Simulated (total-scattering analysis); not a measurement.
# Glassy 50GeO₂–50Li₂O (mol %): structure factor

The sample is glassy 50GeO₂–50Li₂O (mol %) at 300 K, 600 atoms in a periodic box. The method: classical molecular dynamics, Morse and Coulomb pair potential with partial charges (Pedone, Malavasi, Menziani, Cormack and Segre, J. Phys. Chem. B 110, 11780 (2006)). The density is 3.05 g/cm³. All curves are averages over 8.4 ps. How it was made: 600 atoms placed at random at 3.15 g/cm³, melted at 4000 K for 8 ps, cooled at 100 K/ps. So fast a quench leaves no time for crystals.

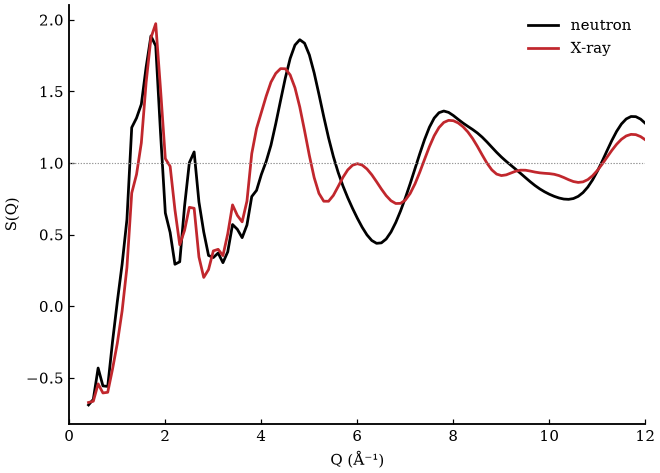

The X-ray curve is highest at Q = 1.78 Å⁻¹ (S ≈ 2.0), the neutron curve at 1.74 Å⁻¹ (S ≈ 1.9). The two differ because they weigh the pairs of atoms differently: Li–O counts for 7 % with X-rays (at Q = 0, by the numbers of electrons) and −28 % with neutrons, O–O for 15 % and 64 %. Li scatters neutrons with a negative length, so its pairs with other elements enter the neutron curve upside down. The first clear peak of the X-ray curve, at 1.78 Å⁻¹, stands for a repeat length of 2π/Q = 3.53 Å. S(Q) may fall below zero in this (Faber–Ziman) form, because a smooth part from the difference between the atoms, ⟨f²⟩ − ⟨f⟩², is taken off first.

| pair | share for X-rays at Q = 0 (%) | share for neutrons (%) |
| --- | --- | --- |
| O–O | 15.0 | 64.2 |
| Ge–O | 40.0 | 60.3 |
| Li–O | 7.5 | −28.4 |
| Ge–Ge | 26.6 | 14.2 |
| Li–Ge | 10.0 | −13.4 |
| Li–Li | 0.9 | 3.2 |

Unless a measurement is named, the values are calculated.

Measured cost: 92 s on 1 thread of Arm Neoverse V1, shared host (LAMMPS, dynamics of 30105 steps in all, Li2GeO3, 600 atoms).
